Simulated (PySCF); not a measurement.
# Aziridine (C2H5N): electronic excitations at several levels of theory, part 2 of 2

PySCF 2.14.0. Atoms count from 0.

## (6) Excited states and response: PBE0/aug-cc-pVDZ

Job settings and geometry (Å):

```
{"job": {"kind": "uv", "xc": "PBE0", "basis": "aug-cc-pVDZ"}, "charge": 0, "multiplicity": 1}
C     -0.062142     0.776421    -0.073790
C      0.530979    -0.571163     0.062763
N     -0.779083    -0.397732    -0.539446
H     -0.396509     1.282370     0.839609
H      0.289905     1.455549    -0.857984
H      1.324452    -0.894737    -0.619729
H      0.605912    -0.996290     1.070669
H     -1.513554    -0.654402     0.117906
```

Method: TDDFT PBE0/aug-cc-pVDZ, vertical, gas phase, core orbitals frozen in the response.

The log of the run:

```text
coarse grid: 6336 points
cycle   1  E = -133.7572439838  dE =  3.364e-01  |g| = 2.599e-01  |ddm| = 6.305e+00
cycle   2  E = -133.7523341313  dE =  4.910e-03  |g| = 3.138e-01  |ddm| = 1.139e+00
cycle   3  E = -133.7754433342  dE = -2.311e-02  |g| = 4.729e-02  |ddm| = 5.147e-01
cycle   4  E = -133.7758478221  dE = -4.045e-04  |g| = 1.739e-02  |ddm| = 8.264e-02
cycle   5  E = -133.7759150457  dE = -6.722e-05  |g| = 3.695e-03  |ddm| = 4.248e-02
cycle   6  E = -133.7759182049  dE = -3.159e-06  |g| = 5.081e-04  |ddm| = 5.665e-03
final grid: 60272 points
cycle   7  E = -133.7811926324  dE = -1.324e-05  |g| = 6.984e-03  |ddm| = 1.164e-01
cycle   8  E = -133.7811865883  dE =  6.044e-06  |g| = 8.688e-03  |ddm| = 3.664e-02
cycle   9  E = -133.7812049769  dE = -1.839e-05  |g| = 7.473e-04  |ddm| = 1.711e-02
cycle  10  E = -133.7812050947  dE = -1.178e-07  |g| = 1.719e-04  |ddm| = 1.394e-03
cycle  11  E = -133.7812051011  dE = -6.362e-09  |g| = 1.855e-05  |ddm| = 2.677e-04
cycle  12  E = -133.7812051011  dE = -8.436e-11  |g| = 4.491e-06  |ddm| = 4.785e-05
converged SCF energy = -133.7812051011

Static polarisability (au): isotropic 33.178, principal 30.613 33.188 35.733

Singlet excitations
state   eV       nm        f      main configurations
  1   6.0258    205.8   0.00132   H->L 0.93
  2   6.5869    188.2   0.02289   H->L+1 0.93
  3   6.7805    182.9   0.00458   H->L+2 0.98
  4   6.9027    179.6   0.05459   H->L+3 0.95
  5   7.8963    157.0   0.00892   H->L+4 0.99
  6   8.0012    155.0   0.00001   H->L+5 0.95
  7   8.1926    151.3   0.01484   H->L+6 0.95
  8   8.2294    150.7   0.01002   H-1->L 0.95
  9   8.2967    149.4   0.01070   H->L+7 0.97
 10   8.7239    142.1   0.00000   H-2->L 0.95

Triplet excitations (Tamm-Dancoff, eV): 5.8532 6.4355 6.7144 6.7758
```

It took 4.3 s on 1 thread of Arm Neoverse V2, shared host; peak memory 0.48 GiB.

This run: HOMO -7.22 eV, LUMO -0.02 eV; lowest singlet 6.03 eV.

## (7) Excited states and response: PBE0/aug-cc-pVTZ

Same as in step 6 but for these lines:

```diff
@@ -1,2 +1,2 @@
-{"job": {"kind": "uv", "xc": "PBE0", "basis": "aug-cc-pVDZ"}, "charge": 0, "multiplicity": 1}
+{"job": {"kind": "uv", "xc": "PBE0", "basis": "aug-cc-pVTZ"}, "charge": 0, "multiplicity": 1}
 C     -0.062142     0.776421    -0.073790
```

Level: TDDFT PBE0/aug-cc-pVTZ, vertical, gas phase, core orbitals frozen in the response.

The log of the run:

```text
coarse grid: 6336 points
cycle   1  E = -133.7980230076  dE =  3.166e-01  |g| = 2.729e-01  |ddm| = 5.593e+00
cycle   2  E = -133.7925642357  dE =  5.459e-03  |g| = 3.314e-01  |ddm| = 9.009e-01
cycle   3  E = -133.8171725790  dE = -2.461e-02  |g| = 5.066e-02  |ddm| = 4.661e-01
cycle   4  E = -133.8175704640  dE = -3.979e-04  |g| = 2.097e-02  |ddm| = 8.332e-02
cycle   5  E = -133.8176605432  dE = -9.008e-05  |g| = 4.796e-03  |ddm| = 3.249e-02
cycle   6  E = -133.8176654190  dE = -4.876e-06  |g| = 5.848e-04  |ddm| = 6.411e-03
final grid: 60272 points
cycle   7  E = -133.8130231038  dE = -4.705e-05  |g| = 7.209e-03  |ddm| = 3.118e-01
cycle   8  E = -133.8130170017  dE =  6.102e-06  |g| = 8.894e-03  |ddm| = 2.464e-02
cycle   9  E = -133.8130350272  dE = -1.803e-05  |g| = 7.942e-04  |ddm| = 1.257e-02
cycle  10  E = -133.8130351373  dE = -1.101e-07  |g| = 3.116e-04  |ddm| = 1.334e-03
cycle  11  E = -133.8130351572  dE = -1.988e-08  |g| = 3.250e-05  |ddm| = 4.339e-04
cycle  12  E = -133.8130351574  dE = -2.108e-10  |g| = 5.282e-06  |ddm| = 6.247e-05
converged SCF energy = -133.8130351574

Static polarisability (au): isotropic 33.382, principal 30.823 33.423 35.899

Singlet excitations
state   eV       nm        f      main configurations
  1   6.0323    205.5   0.00117   H->L 0.92
  2   6.5839    188.3   0.02184   H->L+1 0.92
  3   6.7653    183.3   0.00422   H->L+2 0.97
  4   6.8684    180.5   0.05000   H->L+3 0.94
  5   7.7936    159.1   0.00615   H->L+4 0.98
  6   7.8446    158.1   0.00020   H->L+5 0.95
  7   8.0757    153.5   0.00960   H->L+7 0.95
  8   8.0998    153.1   0.00705   H->L+6 0.97
  9   8.2250    150.7   0.01004   H-1->L 0.95
 10   8.5855    144.4   0.01430   H->L+8 0.93

Triplet excitations (Tamm-Dancoff, eV): 5.8651 6.4390 6.7040 6.7535
```

Wall time 15 s (1 thread of Arm Neoverse V2, shared host); peak memory 0.76 GiB.

This run: HOMO -7.25 eV, LUMO -0.06 eV; lowest singlet 6.03 eV.

## (8) TDDFT and polarisability: PBE0/def2-TZVPD

Same as in step 7 but for these lines:

```diff
@@ -1,2 +1,2 @@
-{"job": {"kind": "uv", "xc": "PBE0", "basis": "aug-cc-pVTZ"}, "charge": 0, "multiplicity": 1}
+{"job": {"kind": "uv", "xc": "PBE0", "basis": "def2-TZVPD"}, "charge": 0, "multiplicity": 1}
 C     -0.062142     0.776421    -0.073790
```

With the program's defaults for keys left out, this is: TDDFT PBE0/def2-TZVPD, vertical, gas phase, core orbitals frozen in the response.

The log of the run:

```text
coarse grid: 6336 points
cycle   1  E = -133.8030909769  dE =  3.179e-01  |g| = 2.738e-01  |ddm| = 2.100e+00
cycle   2  E = -133.7974477166  dE =  5.643e-03  |g| = 3.323e-01  |ddm| = 9.000e-01
cycle   3  E = -133.8222623140  dE = -2.481e-02  |g| = 5.052e-02  |ddm| = 3.903e-01
cycle   4  E = -133.8226642251  dE = -4.019e-04  |g| = 2.097e-02  |ddm| = 5.012e-02
cycle   5  E = -133.8227552849  dE = -9.106e-05  |g| = 4.707e-03  |ddm| = 2.064e-02
cycle   6  E = -133.8227600383  dE = -4.753e-06  |g| = 5.591e-04  |ddm| = 5.203e-03
final grid: 60272 points
cycle   7  E = -133.8143102401  dE = -3.198e-05  |g| = 6.922e-03  |ddm| = 1.413e-01
cycle   8  E = -133.8143044771  dE =  5.763e-06  |g| = 8.574e-03  |ddm| = 1.828e-02
cycle   9  E = -133.8143212750  dE = -1.680e-05  |g| = 7.801e-04  |ddm| = 8.864e-03
cycle  10  E = -133.8143213861  dE = -1.111e-07  |g| = 2.792e-04  |ddm| = 7.274e-04
cycle  11  E = -133.8143214022  dE = -1.605e-08  |g| = 2.723e-05  |ddm| = 2.872e-04
cycle  12  E = -133.8143214023  dE = -1.539e-10  |g| = 5.026e-06  |ddm| = 5.596e-05
converged SCF energy = -133.8143214023

Static polarisability (au): isotropic 33.095, principal 30.533 33.108 35.644

Singlet excitations
state   eV       nm        f      main configurations
  1   6.3777    194.4   0.00125   H->L 0.93
  2   7.0554    175.7   0.03713   H->L+2 0.93
  3   7.1693    172.9   0.00661   H->L+1 0.99
  4   7.6496    162.1   0.07371   H->L+3 0.98
  5   8.5685    144.7   0.01327   H-1->L 0.95
  6   8.7289    142.0   0.03624   H->L+5 0.82, H->L+6 0.12
  7   8.8278    140.4   0.00467   H->L+4 0.95
  8   9.0611    136.8   0.00035   H-2->L 0.94
  9   9.1811    135.0   0.02148   H->L+6 0.85, H->L+5 0.13
 10   9.2355    134.2   0.04668   H-1->L+2 0.95

Triplet excitations (Tamm-Dancoff, eV): 6.1488 6.8193 7.0684 7.4221
```

Run time: 6.9 s. Hardware: 1 thread of Arm Neoverse V2, shared host; peak memory 0.57 GiB.

Key values: HOMO -7.24 eV, LUMO 0.48 eV; lowest singlet 6.38 eV.

## (9) Ultraviolet spectrum: PBE0/6-31+G*

Same as in step 8 but for these lines:

```diff
@@ -1,2 +1,2 @@
-{"job": {"kind": "uv", "xc": "PBE0", "basis": "def2-TZVPD"}, "charge": 0, "multiplicity": 1}
+{"job": {"kind": "uv", "xc": "PBE0", "basis": "6-31+G*"}, "charge": 0, "multiplicity": 1}
 C     -0.062142     0.776421    -0.073790
```

Method: TDDFT PBE0/6-31+G*, vertical, gas phase, core orbitals frozen in the response.

The log of the run:

```text
coarse grid: 6336 points
cycle   1  E = -133.7708959719  dE =  3.335e-01  |g| = 2.655e-01  |ddm| = 2.467e+00
cycle   2  E = -133.7677921770  dE =  3.104e-03  |g| = 3.048e-01  |ddm| = 6.461e-01
cycle   3  E = -133.7897178061  dE = -2.193e-02  |g| = 5.002e-02  |ddm| = 3.310e-01
cycle   4  E = -133.7901807387  dE = -4.629e-04  |g| = 1.673e-02  |ddm| = 5.650e-02
cycle   5  E = -133.7902427706  dE = -6.203e-05  |g| = 3.571e-03  |ddm| = 1.737e-02
cycle   6  E = -133.7902457225  dE = -2.952e-06  |g| = 4.225e-04  |ddm| = 5.282e-03
final grid: 60272 points
cycle   7  E = -133.7631296332  dE = -1.117e-05  |g| = 6.777e-03  |ddm| = 2.143e-02
cycle   8  E = -133.7631245528  dE =  5.080e-06  |g| = 8.305e-03  |ddm| = 1.503e-02
cycle   9  E = -133.7631414903  dE = -1.694e-05  |g| = 7.009e-04  |ddm| = 8.337e-03
cycle  10  E = -133.7631415942  dE = -1.039e-07  |g| = 1.743e-04  |ddm| = 6.821e-04
cycle  11  E = -133.7631416006  dE = -6.445e-09  |g| = 1.506e-05  |ddm| = 1.594e-04
cycle  12  E = -133.7631416007  dE = -5.787e-11  |g| = 3.417e-06  |ddm| = 3.437e-05
converged SCF energy = -133.7631416007

Static polarisability (au): isotropic 29.627, principal 27.344 29.077 32.460

Singlet excitations
state   eV       nm        f      main configurations
  1   6.2978    196.9   0.00099   H->L 0.97
  2   6.9444    178.5   0.04415   H->L+1 0.97
  3   7.0815    175.1   0.00936   H->L+2 0.99
  4   7.2740    170.4   0.05569   H->L+3 0.99
  5   8.3013    149.4   0.01215   H->L+4 0.93
  6   8.3621    148.3   0.00262   H->L+5 0.97
  7   8.6118    144.0   0.01534   H->L+6 0.95
  8   8.6224    143.8   0.01856   H-1->L 0.97
  9   9.0700    136.7   0.00198   H-2->L 0.97
 10   9.1247    135.9   0.03160   H-1->L+1 0.86, H->L+7 0.12

Triplet excitations (Tamm-Dancoff, eV): 6.0781 6.7280 6.9801 7.1169
```

Wall time 2.4 s (1 thread of Arm Neoverse V2, shared host); peak memory 0.38 GiB.

This run: HOMO -7.15 eV, LUMO 0.53 eV; lowest singlet 6.30 eV.

## (10) Run by run: electronic excitations

Excitations and ground-state properties, with basis size and wall time:

```csv
run,lowest singlet (eV),brightest (eV),f,gap (eV),α (Å³),μ (D),functions,time
PBE0/6-31G*,7.71,10.19,0.079,9.42,3.88,1.77,52,1.9 s
PBE0/def2-SVP,7.14,9.59,0.059,8.74,3.96,1.69,67,2.4 s
PBE0/def2-TZVP,6.85,8.49,0.062,8.42,4.58,1.66,123,4.8 s
PBE0/aug-cc-pVDZ,6.03,6.90,0.055,7.21,4.92,1.64,114,4.3 s
PBE0/aug-cc-pVTZ,6.03,6.87,0.050,7.19,4.95,1.63,253,15 s
PBE0/def2-TZVPD,6.38,7.65,0.074,7.72,4.90,1.63,156,6.9 s
PBE0/6-31+G*,6.30,7.27,0.056,7.68,4.39,1.92,64,2.4 s
```

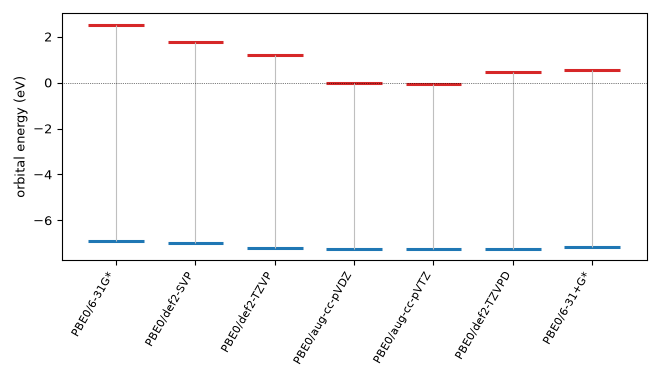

HOMO (blue) and LUMO (red) run by run.

Measured dipole: 1.89 D (gas; NIST CCCBDB Release 22 (SRD 101), experimental dipoles).

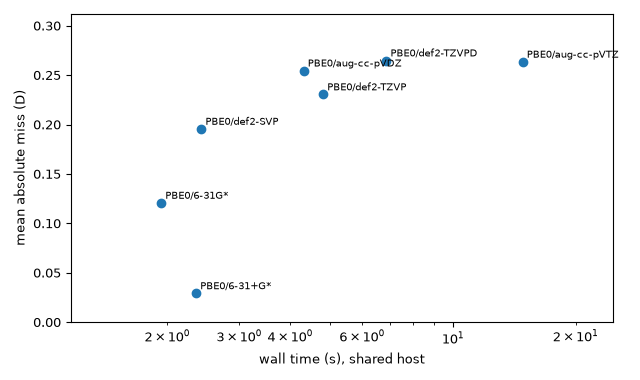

Cost against miss for the measured dipole.

## (11) What came out

What follows sums up all 2 parts.

```
                                quantity                         value
                             point group                            Cs
    rotational constants (main isotopes)       23.36, 21.24, 13.63 GHz
            lowest singlet (PBE0/6-31G*)   7.71 eV (161 nm), f = 0.006
brightest single state of those computed  state 6, 10.19 eV, f = 0.079
                          lowest triplet                       7.22 eV
             range of the lowest singlet               6.03 to 7.71 eV
```

What this shows: Single values in the summary come from the first run of each kind that ended normally (PBE0/6-31G*), which need not be the best level. The optimisation took 7 steps and gained 0.042 eV; among the close pairs (by a distance rule), C0–C1 changed most, from 1.503 to 1.479 Å. The first singlet state (HOMO→LUMO 0.98) lies at 7.71 eV and is weak; of the 10 states computed, the strongest absorption comes from state 6 at 10.19 eV. The lowest triplet lies 0.48 eV below the lowest singlet (triplets in Tamm-Dancoff, singlets in full TDDFT). States above −ε(HOMO) lie where TDDFT describes them poorly and they hang on the basis; the brightest is among them. The basis of PBE0/6-31G* has no diffuse functions, so Rydberg states are missing and the high states are unreliable. The dipole moment, 1.77 D, compares with 1.89 D measured. The lowest singlet runs from 6.03 eV (PBE0/aug-cc-pVDZ) to 7.71 eV (PBE0/6-31G*), while the orbital gap spans 7.19 to 9.42 eV. The lowest state need not be the same one in every run. The runs solved for a few states only, so the brightest column depends on that window. For the measured dipole, PBE0/6-31+G* misses least (0.03 D, 2.4 s) and PBE0/def2-TZVPD most (0.26 D, 6.9 s); the quickest, PBE0/6-31G*, misses by 0.12 D in 1.9 s. One molecule ranks no method: errors cancel, and vibration and temperature are missing from all runs.
